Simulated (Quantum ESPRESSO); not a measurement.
# Bands by layer and vacuum level of the (110) face of bcc Ta (6-atom slab)

How far below the vacuum do the levels of the (110) face of bcc Ta (6-atom slab) lie, and where along the normal do they sit? Spin–orbit coupling is left out of the bands unless a step names it.

Main program and level: Quantum ESPRESSO 7.5; DFT, PBEsol, plane waves, ultrasoft GBRV pseudopotentials, scalar-relativistic.

## (1) Set-up

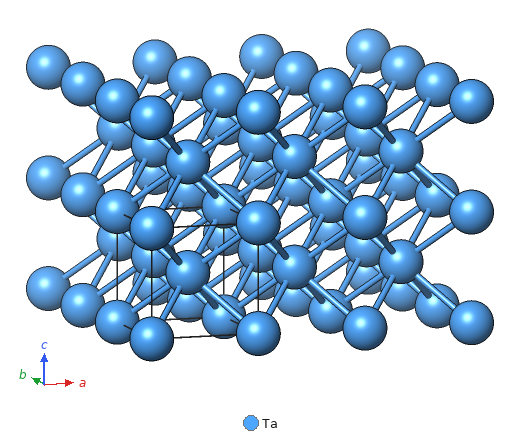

Start, viewed slightly off an axis; tantalum blue. 3×3×2 cells are drawn. This picture shows the conventional cell, with its axes. Some periodic images of atoms are drawn too.

## (2) The crystal that the slab is cut from

The crystal itself, as given and without relaxation, is the reference for what the surface changes.

Contents of scf.in:

```
&control
  calculation = 'scf'
  prefix = 'pes'
  outdir = './tmp'
  pseudo_dir = './pp'
  tprnfor = .true.
  tstress = .true.
/
&system
  ibrav = 0
  nat = 1
  ntyp = 1
  ecutwfc = 40.0
  ecutrho = 200.0
  occupations = 'smearing'
  nbnd = 11
  smearing = 'fd'
  degauss = 0.00367
/
&electrons
  conv_thr = 6e-09
  mixing_beta = 0.5
  electron_maxstep = 120
/
ATOMIC_SPECIES
Ta 180.9479 ta_pbesol_v1.uspp.F.UPF
CELL_PARAMETERS angstrom
 -1.651280000 1.651280000 1.651280000
 1.651280000 -1.651280000 1.651280000
 1.651280000 1.651280000 -1.651280000
ATOMIC_POSITIONS crystal
Ta 0.000000000 0.000000000 0.000000000
K_POINTS automatic
10 10 10 0 0 0
```

The run is started by

```bash
$ OMP_NUM_THREADS=1 mpirun -n 4 pw.x -nk 4 -in scf.in > scf.out
```

Output:

```text
Program PWSCF v.7.5 starts

     This program is part of the open-source Quantum ESPRESSO suite
     for quantum simulation of materials; please cite
         "P. Giannozzi et al., J. Phys.:Condens. Matter 21 395502 (2009);
         "P. Giannozzi et al., J. Phys.:Condens. Matter 29 465901 (2017);
         "P. Giannozzi et al., J. Chem. Phys. 152 154105 (2020);
          URL
     in publications or presentations arising from this work. More details at

     Parallel version (MPI & OpenMP), running on       4 processor cores
     Number of MPI processes:                 4
     Threads/MPI process:                     1

     MPI processes distributed on     1 nodes
     163835 MiB available memory on the printing compute node when the environment starts

     Current dimensions of program PWSCF are:
     Max number of different atomic species (ntypx) = 10
     Max number of k-points (npk) =  40000
     Max angular momentum in pseudopotentials (lmaxx) =  4
     Message from routine setup:
     using ibrav=0 with symmetry is DISCOURAGED, use correct ibrav instead

     K-points division:     npool     =       4
     Subspace diagonalization in iterative solution of the eigenvalue problem:
     a serial algorithm will be used

     G-vector sticks info
     --------------------
     sticks:   dense  smooth     PW     G-vecs:    dense   smooth      PW
     Sum         437     345    139                 5775     4093    1061

     Using Slab Decomposition

     bravais-lattice index     =            0
     lattice parameter (alat)  =       5.4048  a.u.
     unit-cell volume          =     121.5399 (a.u.)^3
     number of atoms/cell      =            1
     number of atomic types    =            1
     number of electrons       =        13.00
     number of Kohn-Sham states=           11
     kinetic-energy cutoff     =      40.0000  Ry
     charge density cutoff     =     200.0000  Ry
     scf convergence threshold =      6.0E-09
     mixing beta               =       0.5000
     number of iterations used =            8  plain     mixing
     Exchange-correlation= SLA  PW   PSX  PSC
                           (   1   4  10   8   0   0   0)

     celldm(1)=   5.404807  celldm(2)=   0.000000  celldm(3)=   0.000000
     celldm(4)=   0.000000  celldm(5)=   0.000000  celldm(6)=   0.000000

     crystal axes: (cart. coord. in units of alat)
               a(1) = (  -0.577350   0.577350   0.577350 )
               a(2) = (   0.577350  -0.577350   0.577350 )
               a(3) = (   0.577350   0.577350  -0.577350 )

     reciprocal axes: (cart. coord. in units 2 pi/alat)
               b(1) = ( -0.000000  0.866025  0.866025 )
               b(2) = (  0.866025 -0.000000  0.866025 )
               b(3) = (  0.866025  0.866025  0.000000 )

     PseudoPot. # 1 for Ta read from file:
     ./pp/ta_pbesol_v1.uspp.F.UPF
     Pseudo is Ultrasoft + core correction, Zval = 13.0
     Generated by new atomic code, or converted to UPF format
     Using radial grid of  921 points,  7 beta functions with:
                l(1) =   0
                l(2) =   0
                l(3) =   1
                l(4) =   1
                l(5) =   2
                l(6) =   2
                l(7) =   3
     Q(r) pseudized with  6 coefficients,  rinner =    1.300   1.300   1.300
                                                       1.300   1.300   1.300
                                                       1.300

     atomic species   valence    mass     pseudopotential
     Ta               13.00   180.94790     Ta( 1.00)

     48 Sym. Ops., with inversion, found

   Cartesian axes

     site n.     atom                  positions (alat units)
         1        Ta     tau(   1) = (   0.0000000   0.0000000   0.0000000  )

     number of k points=    47  Fermi-Dirac smearing, width (Ry)=  0.0037
                       cart. coord. in units 2pi/alat
        k(    1) = (   0.0000000   0.0000000   0.0000000), wk =   0.0020000
        k(    2) = (   0.0866025   0.0866025   0.0000000), wk =   0.0240000
        k(    3) = (   0.1732051   0.1732051   0.0000000), wk =   0.0240000
        k(    4) = (   0.2598076   0.2598076   0.0000000), wk =   0.0240000
        k(    5) = (   0.3464102   0.3464102   0.0000000), wk =   0.0240000
        k(    6) = (  -0.4330127  -0.4330127   0.0000000), wk =   0.0120000
        k(    7) = (   0.1732051   0.0866025   0.0866025), wk =   0.0480000
        k(    8) = (   0.2598076   0.1732051   0.0866025), wk =   0.0960000
        k(    9) = (   0.3464102   0.2598076   0.0866025), wk =   0.0960000
        k(   10) = (   0.4330127   0.3464102   0.0866025), wk =   0.0960000
        k(   11) = (   0.3464102   0.1732051   0.1732051), wk =   0.0480000
        k(   12) = (   0.4330127   0.2598076   0.1732051), wk =   0.0960000
        k(   13) = (   0.5196152   0.3464102   0.1732051), wk =   0.0480000
        k(   14) = (   0.5196152   0.2598076   0.2598076), wk =   0.0480000
        k(   15) = (   0.1732051   0.1732051   0.1732051), wk =   0.0160000
        k(   16) = (   0.2598076   0.2598076   0.1732051), wk =   0.0480000
[...]
k(   40) = (  -0.6928203  -0.1732051  -0.1732051), wk =   0.0160000
        k(   41) = (  -0.0000000  -0.0000000   0.5196152), wk =   0.0120000
        k(   42) = (   0.0000000  -0.0866025   0.6062178), wk =   0.0480000
        k(   43) = (  -0.8660254  -0.1732051  -0.1732051), wk =   0.0240000
        k(   44) = (  -0.7794229  -0.0866025  -0.1732051), wk =   0.0480000
        k(   45) = (   0.0000000   0.0000000   0.6928203), wk =   0.0120000
        k(   46) = (  -0.8660254  -0.0866025  -0.0866025), wk =   0.0240000
        k(   47) = (  -0.8660254  -0.8660254  -0.8660254), wk =   0.0020000

     Dense  grid:     5775 G-vectors     FFT dimensions: (  25,  25,  25)

     Smooth grid:     4093 G-vectors     FFT dimensions: (  24,  24,  24)

     Estimated max dynamical RAM per process >      15.29 MB

     Estimated total dynamical RAM >      56.93 MB

     Initial potential from superposition of free atoms

     starting charge      12.9990, renormalised to      13.0000

     negative rho (up, down):  8.737E-02 0.000E+00
     Starting wfcs are   13 randomized atomic wfcs

     total cpu time spent up to now is        0.3 secs

     per-process dynamical memory:    12.8 Mb

     Self-consistent Calculation

     iteration #  1     ecut=    40.00 Ry     beta= 0.50
     Davidson diagonalization with overlap
     ethr =  1.00E-02,  avg # of iterations =  2.7

     Threshold (ethr) on eigenvalues was too large:
     Diagonalizing with lowered threshold

[...]
ethr =  3.53E-10,  avg # of iterations =  1.7

     negative rho (up, down):  9.239E-02 0.000E+00

     total cpu time spent up to now is        1.2 secs

     End of self-consistent calculation

          k = 0.0000 0.0000 0.0000 (   531 PWs)   bands (ev):

   -48.6986 -14.6055 -14.6055 -14.6055  10.5303  19.1626  19.1626  19.1626
    22.4384  22.4384  33.0703

          k = 0.0866 0.0866 0.0000 (   535 PWs)   bands (ev):

   -48.6877 -14.7269 -14.6430 -14.6067  10.9695  18.8831  19.0616  19.5981
    22.0362  22.4410  33.4436

          k = 0.1732 0.1732 0.0000 (   527 PWs)   bands (ev):

   -48.6589 -15.0345 -14.7401 -14.6079  12.1286  18.2339  18.6005  20.8609
    21.7377  22.5191  33.7989

          k = 0.2598 0.2598 0.0000 (   527 PWs)   bands (ev):

   -48.6232 -15.3976 -14.8580 -14.6099  13.4312  17.5501  18.2998  22.0564
    22.7675  22.7979  32.5224

          k = 0.3464 0.3464 0.0000 (   523 PWs)   bands (ev):

   -48.5941 -15.6785 -14.9511 -14.6117  14.0126  17.0647  19.1511  22.3843
    23.1398  25.0134  31.2353

          k =-0.4330-0.4330 0.0000 (   512 PWs)   bands (ev):

   -48.5829 -15.7826 -14.9855 -14.6120  14.0631  16.8924  20.0563  22.3152
    23.3453  26.2489  30.1479

          k = 0.1732 0.0866 0.0866 (   529 PWs)   bands (ev):

   -48.6678 -14.9386 -14.6855 -14.6349  11.7800  18.5232  18.6194  20.5171
    21.5661  22.6267  34.0587

          k = 0.2598 0.1732 0.0866 (   519 PWs)   bands (ev):

   -48.6355 -15.2520 -14.8023 -14.6479  13.1037  17.8577  18.0934  21.5203
    22.2078  22.9263  33.5759

          k = 0.3464 0.2598 0.0866 (   521 PWs)   bands (ev):

   -48.6031 -15.5472 -14.9315 -14.6533  14.1548  17.2929  18.2322  21.9870
    23.1767  24.3765  31.5754

          k = 0.4330 0.3464 0.0866 (   518 PWs)   bands (ev):

   -48.5830 -15.7229 -15.0112 -14.6558  14.3853  16.9949  19.2625  22.2042
    23.4822  26.3140  29.9124

          k = 0.3464 0.1732 0.1732 (   527 PWs)   bands (ev):

   -48.6065 -15.4643 -14.9300 -14.7000  14.3834  17.3168  17.7830  21.6003
    23.2526  24.2990  31.9651

          k = 0.4330 0.2598 0.1732 (   520 PWs)   bands (ev):

   -48.5830 -15.5991 -15.0850 -14.7205  15.1372  17.0718  18.0716  22.0529
    23.3059  26.6270  29.7290

          k = 0.5196 0.3464 0.1732 (   520 PWs)   bands (ev):

   -48.5740 -15.6418 -15.1546 -14.7260  15.2136  17.0510  18.5049  22.1720
    23.5717  27.9695  28.3252

          k = 0.5196 0.2598 0.2598 (   516 PWs)   bands (ev):

   -48.5705 -15.5266 -15.2971 -14.7509  15.8543  17.1222  17.7892  22.5875
    23.1845  27.5862  29.0544

          k = 0.1732 0.1732 0.1732 (   522 PWs)   bands (ev):

   -48.6437 -15.2047 -14.6959 -14.6959  12.8502  17.8814  17.8814  22.2047
    22.2824  22.2824  34.6784

          k = 0.2598 0.2598 0.1732 (   521 PWs)   bands (ev):

   -48.6138 -15.4512 -14.8470 -14.7095  14.2251  17.2863  17.5012  22.3697
[...]
k = 0.3464 0.3464 0.1732 (   512 PWs)   bands (ev):

[...]
k = 0.4330 0.4330 0.1732 (   510 PWs)   bands (ev):

[...]
k = 0.0000 0.0000 0.1732 (   527 PWs)   bands (ev):

[...]
k = 0.3464 0.2598 0.2598 (   514 PWs)   bands (ev):

[...]
k = 0.4330 0.3464 0.2598 (   516 PWs)   bands (ev):

[...]
k = 0.0000-0.0866 0.2598 (   523 PWs)   bands (ev):

[...]
k = 0.5196 0.3464 0.3464 (   517 PWs)   bands (ev):

[...]
k =-0.0000-0.1732 0.3464 (   528 PWs)   bands (ev):

[...]
k = 0.0866-0.0866 0.3464 (   525 PWs)   bands (ev):

[...]
k = 0.0000-0.2598 0.4330 (   523 PWs)   bands (ev):

[...]
k = 0.0866-0.1732 0.4330 (   520 PWs)   bands (ev):

[...]
k =-0.8660-0.3464-0.3464 (   520 PWs)   bands (ev):

[...]
k =-0.7794-0.2598-0.3464 (   523 PWs)   bands (ev):

[...]
k =-0.6928-0.1732-0.3464 (   522 PWs)   bands (ev):

[...]
k =-0.6928-0.2598-0.2598 (   515 PWs)   bands (ev):

[...]
k = 0.3464 0.3464 0.3464 (   517 PWs)   bands (ev):

[...]
k = 0.4330 0.4330 0.3464 (   524 PWs)   bands (ev):

[...]
k = 0.0000 0.0000 0.3464 (   530 PWs)   bands (ev):

[...]
k =-0.0000-0.0866 0.4330 (   525 PWs)   bands (ev):

[...]
k = 0.0000-0.1732 0.5196 (   513 PWs)   bands (ev):

[...]
k = 0.0866-0.0866 0.5196 (   522 PWs)   bands (ev):

[...]
k =-0.8660-0.2598-0.2598 (   518 PWs)   bands (ev):

[...]
k =-0.7794-0.1732-0.2598 (   516 PWs)   bands (ev):

[...]
k =-0.6928-0.1732-0.1732 (   517 PWs)   bands (ev):

   -48.5369 -15.4603 -15.4603 -14.9721  16.1541  16.1541  18.1462  23.1503
    23.1503  28.1918  30.0283

          k =-0.0000-0.0000 0.5196 (   518 PWs)   bands (ev):

   -48.5603 -15.3442 -15.1362 -15.1362  15.5288  16.5036  20.3839  20.3839
    22.5653  23.2357  33.7539

          k = 0.0000-0.0866 0.6062 (   513 PWs)   bands (ev):

   -48.5361 -15.4803 -15.2388 -15.1666  15.6465  15.8937  20.6714  20.8491
    24.2642  24.4403  31.8612

          k =-0.8660-0.1732-0.1732 (   508 PWs)   bands (ev):

   -48.5269 -15.5514 -15.2774 -15.1568  15.4184  15.8917  20.6405  20.7619
    25.5972  26.7367  28.9902

          k =-0.7794-0.0866-0.1732 (   513 PWs)   bands (ev):

   -48.5203 -15.4867 -15.3770 -15.1896  15.3863  15.5043  20.4823  22.7773
    24.2689  27.0683  29.4572

          k = 0.0000 0.0000 0.6928 (   514 PWs)   bands (ev):

   -48.5139 -15.4243 -15.3450 -15.3450  15.1171  15.2387  22.6296  22.6296
    24.4110  24.9095  30.6566

          k =-0.8660-0.0866-0.0866 (   498 PWs)   bands (ev):

   -48.5054 -15.4600 -15.3844 -15.3524  14.8952  14.9639  23.1625  23.1656
    25.3688  27.0103  28.1776

          k =-0.8660-0.8660-0.8660 (   490 PWs)   bands (ev):

   -48.4971 -15.4248 -15.4248 -15.4248  14.6427  14.6427  25.2838  25.2838
    25.2838  27.0430  27.0430

     the Fermi energy is    18.4650 ev

!    total energy              =    -141.75058049 Ry
     estimated scf accuracy    <          4.9E-09 Ry
     smearing contrib. (-TS)   =      -0.00066571 Ry
     internal energy E=F+TS    =    -141.74991479 Ry

     The total energy is F=E-TS. E is the sum of the following terms:
     one-electron contribution =     -15.28356333 Ry
     hartree contribution      =      14.10153394 Ry
     xc contribution           =     -42.02006189 Ry
     ewald contribution        =     -98.54782351 Ry

     convergence has been achieved in   7 iterations

     negative rho (up, down):  9.239E-02 0.000E+00

     Forces acting on atoms (cartesian axes, Ry/au):

     atom    1 type  1   force =     0.00000000    0.00000000    0.00000000

     Total force =     0.000000     Total SCF correction =     0.000000

     Computing stress (Cartesian axis) and pressure

     negative rho (up, down):  9.239E-02 0.000E+00
          total   stress  (Ry/bohr**3)                   (kbar)     P=      -43.54
  -0.00029597   0.00000000   0.00000000          -43.54        0.00        0.00
   0.00000000  -0.00029597   0.00000000            0.00      -43.54        0.00
   0.00000000   0.00000000  -0.00029597            0.00        0.00      -43.54

     XML data file, charge density, pseudopotentials, collected wavefunctions

     Called by init_run:

     Called by electrons:

     Called by c_bands:

     Called by *egterg:

     Called by h_psi:
                                        0.00s GPU  (     322 calls)

     General routines

     Parallel routines

=------------------------------------------------------------------------------=
   JOB DONE.
=------------------------------------------------------------------------------=
```

Elapsed: 1.9 s, on 4 MPI ranks of Arm Neoverse V2, shared host.

This step gave:

```
free energy  : -1928.6149 eV
Fermi energy : 18.46 eV
pressure     : -4.354 GPa
```

At this lattice the functional leaves a pressure of -4.4 GPa, which narrows the bands against the functional's own equilibrium.

The run ends at a pressure of -4.35 GPa.

[end of part 1 of 4]

[Logs are printed without paths, hosts, clocks, repeated set-up lines and the standing remarks that a program may print on its own settings, such as how far it seeks lower states.]

[Hosts, paths, dates, database ids (printed as entryN), source tags and the programs' standing remarks are cut or masked in the printed files.]

[Maps of the electrostatic potential energy from the unnamed code leave out the sawtooth potential of an applied field or a dipole correction, so their vacuum need not be flat; work functions include it.]
